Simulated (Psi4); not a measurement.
**C2H4O (oxirane): TPSS/def2-SVPD**

What is the vertical ionisation energy of C2H4O (oxirane) at TPSS/def2-SVPD? 

Program for the calculation: Psi4 1.11.

**Measured values to compare with.**

NIST CCCBDB quotes, for the gas: dipole moment 1.89 D.

The runs below are set against these values where they give the same quantity.

## Step 1: Starting point

C2H4O: 7 atoms, total charge 0, spin state singlet. As SMILES, `C1CO1`. The shape is that of a PBE0-D4/def2-TZVP optimisation.

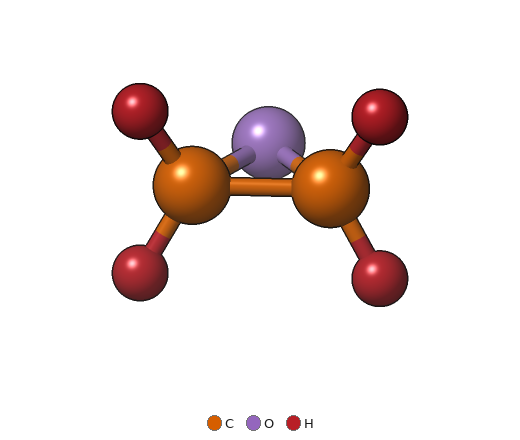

Viewed from a chosen angle; carbon orange, oxygen purple, hydrogen red.

## Step 2: Energy and gradient at TPSS/def2-SVPD

File job.dat:

```
memory 1600 MB

molecule m {
  0 1
  C
  C 1 1.457967
  O 2 1.415509 1 59.00454
  H 1 1.086983 3 115.33863 2 -110.54524
  H 1 1.087037 4 115.62793 3 138.79592
  H 2 1.087055 3 115.34416 1 -110.54408
  H 2 1.087032 6 115.62227 3 138.79474
  symmetry c1
}

set basis def2-SVPD
set puream true
set e_convergence 1e-09
set d_convergence 1e-08
set scf_type pk
set dft_radial_points 99
set dft_spherical_points 590

e_tot, wfn = gradient('tpss', return_wfn=True)
oeprop(wfn, 'MULLIKEN_CHARGES', 'QUADRUPOLE', 'MAYER_INDICES')
```

Run with:

```bash
psi4 job.dat job.out -n 1
```

job.out:

```text
[...]
  Running in c1 symmetry.
[...]
  Nuclear repulsion =   75.707401054971911
[...]
  Multiplicity = 1
[...]
  Nalpha       = 12
  Nbeta        = 12
[...]
    Number of basis functions: 95
[...]
   @RKS iter   1:  -153.49649603935708   -5.14860e-02   6.77810e-03 ADIIS/DIIS
[...]
   @RKS iter  11:  -153.71450969396352   -5.11591e-13   3.66285e-09 DIIS
[...]
    Orbital Energies [Eh]
    ---------------------
    Doubly Occupied:
       1A    -18.914906     2A    -10.056514     3A    -10.056320
       4A     -1.008778     5A     -0.617936     6A     -0.584205
       7A     -0.474699     8A     -0.444736     9A     -0.366462
      10A     -0.351962    11A     -0.284449    12A     -0.236121
[...]
  @RKS Final Energy:  -153.71450969396352
   => Energetics <=
    Nuclear Repulsion Energy =             75.7074010549719105
    One-Electron Energy =                -357.6949035385720208
    Two-Electron Energy =                 149.2056203971264381
    DFT Exchange-Correlation Energy =     -20.9326276074898630
    Empirical Dispersion Energy =           0.0000000000000000
    VV10 Nonlocal Energy =                  0.0000000000000000
    Total Energy =                       -153.7145096939635209
[...]
  -Total Gradient:
     Atom            X                  Y                   Z
    ------   -----------------  -----------------  -----------------
       1       -0.000033221875    -0.006853501803     0.007078472722
       2       -0.000000278705    -0.006877362342    -0.007113515105
       3       -0.000007762329     0.018711665104     0.000006824186
       4        0.006102316682    -0.001251278885     0.003949217466
       5       -0.006071643577    -0.001239714153     0.003935170928
       6       -0.006067375753    -0.001236069714    -0.003922411913
       7        0.006077944603    -0.001243634589    -0.003933769113
[...]
 Multipole Moments:
 ------------------------------------------------------------------------------------
     Multipole            Electronic (a.u.)      Nuclear  (a.u.)        Total (a.u.)
 ------------------------------------------------------------------------------------
 L = 1.  Multiply by 2.5417464519 to convert [e a0] to [Debye]
 Dipole X            :         -0.0000559            0.0000445           -0.0000114
 Dipole Y            :         -1.6829967            2.4029817            0.7199850
 Dipole Z            :         -0.0000630            0.0000233           -0.0000397
 Magnitude           :                                                    0.7199850
 L = 2.  Multiply by 1.3450342976 to convert [e a0^2] to [Debye ang]
 Quadrupole XX       :        -25.1897123           12.0891842          -13.1005281
 Quadrupole XY       :         -0.0005605            0.0006443            0.0000838
[...]
  Mulliken Charges: (a.u.)
   Center  Symbol    Alpha    Beta     Spin     Total
       1     C     2.71538  2.71538  0.00000  0.56924
       2     C     2.71546  2.71546  0.00000  0.56909
       3     O     4.31069  4.31069  0.00000 -0.62138
       4     H     0.56472  0.56472  0.00000 -0.12943
       5     H     0.56458  0.56458  0.00000 -0.12916
       6     H     0.56459  0.56459  0.00000 -0.12918
       7     H     0.56459  0.56459  0.00000 -0.12918
   Total alpha = 12.00000, Total beta = 12.00000, Total charge =  0.00000
  Mayer Bond Indices:
[...]
```

Wall time 33 s (1 thread of Intel Xeon 6975P-C (Granite Rapids), shared host); peak memory 0.83 GiB.

## Step 3: The doublet cation: the energy at UTPSS/def2-SVPD

File c2h4o.inp:

```
memory 1.6 GB

molecule geom {
  1 2
  C
  C 1 1.457967
  O 2 1.415509 1 59.00454
  H 1 1.086983 3 115.33863 2 -110.54524
  H 1 1.087037 4 115.62793 3 138.79592
  H 2 1.087055 3 115.34416 1 -110.54408
  H 2 1.087032 6 115.62227 3 138.79474
  symmetry c1
  no_reorient
  no_com
}

set {
  basis def2-SVPD
  reference uks
  puream true
  e_convergence 1e-09
  d_convergence 1e-08
  scf_type pk
  dft_radial_points 99
  dft_spherical_points 590
  maxiter 100
}

E, wfn = energy("tpss", return_wfn=True)
oeprop(wfn, "DIPOLE", "MULLIKEN_CHARGES", "QUADRUPOLE", title="TPSS")
```

Run with:

```bash
psi4 -n 1 c2h4o.inp c2h4o.out
```

c2h4o.out, shortened:

```text
[...]
  Running in c1 symmetry.
[...]
  Nuclear repulsion =   75.707401054971911
[...]
  Multiplicity = 2
[...]
  Nalpha       = 12
  Nbeta        = 11
[...]
    Number of basis functions: 95
[...]
   @UKS iter   1:  -153.21635074521669    2.28659e-01   5.14180e-03 DIIS/ADIIS
[...]
   @UKS iter  12:  -153.32973293613762   -5.68434e-12   7.92077e-09 DIIS
[...]
   @S^2 Observed:                7.529703916E-01
[...]
  @UKS Final Energy:  -153.32973293613762
   => Energetics <=
    Nuclear Repulsion Energy =             75.7074010549719105
    One-Electron Energy =                -350.0834959456097977
    Two-Electron Energy =                 141.6337676303454600
    DFT Exchange-Correlation Energy =     -20.5874056758451971
    Empirical Dispersion Energy =           0.0000000000000000
    VV10 Nonlocal Energy =                  0.0000000000000000
    Total Energy =                       -153.3297329361376171
  UHF NO Occupations:
  HONO-2 :   10  A 1.9995323
  HONO-1 :   11  A 1.9994969
[...]
 Multipole Moments:
 ------------------------------------------------------------------------------------
     Multipole            Electronic (a.u.)      Nuclear  (a.u.)        Total (a.u.)
 ------------------------------------------------------------------------------------
 L = 1.  Multiply by 2.5417464519 to convert [e a0] to [Debye]
 Dipole X            :          0.0000045            0.0000445            0.0000490
 Dipole Y            :         -1.6479493            2.4029817            0.7550324
 Dipole Z            :          0.0000494            0.0000233            0.0000727
 Magnitude           :                                                    0.7550324
 L = 2.  Multiply by 1.3450342976 to convert [e a0^2] to [Debye ang]
 Quadrupole XX       :        -21.5711279           12.0891842           -9.4819437
 Quadrupole XY       :         -0.0005007            0.0006443            0.0001435
[...]
  Mulliken Charges: (a.u.)
   Center  Symbol    Alpha    Beta     Spin     Total
[...]
```

Run time: 48 s. Hardware: 1 thread of Intel Xeon 6975P-C (Granite Rapids), shared host; peak memory 0.83 GiB.

## Step 4: Outcome

Level: TPSS/def2-SVPD.

| quantity | value |
| --- | --- |
| singlet C2H4O: total energy | -153.71451 Eh |
| singlet C2H4O: dipole moment | 1.83 D |
| singlet C2H4O: HOMO energy | -6.43 eV |
| singlet C2H4O: LUMO energy | 0.50 eV |
| singlet C2H4O: HOMO–LUMO gap | 6.93 eV |
| singlet C2H4O: largest force on an atom | 0.962 eV/Å |
| doublet cation: total energy | -153.32973 Eh |
| doublet cation: HOMO energy (highest over α and β) | -15.89 eV |
| doublet cation: LUMO energy (lowest over α and β) | -14.46 eV |
| doublet cation: ⟨S²⟩ | 0.753 |
| vertical ionisation energy (to the doublet cation) | 10.470 eV |

What this shows: Removing an electron at fixed nuclei costs 10.47 eV (1010 kJ/mol). The largest force (singlet C2H4O) is 0.96 eV/Å: the shape isn't a stationary point for this species at this level. The negative HOMO energy of the first species, 6.43 eV, lies 4.05 eV below that difference. At TPSS/def2-SVPD: Experiment gives 1.89 D for the dipole moment (NIST CCCBDB), so the computed value is 0.06 D (3 %) too low.
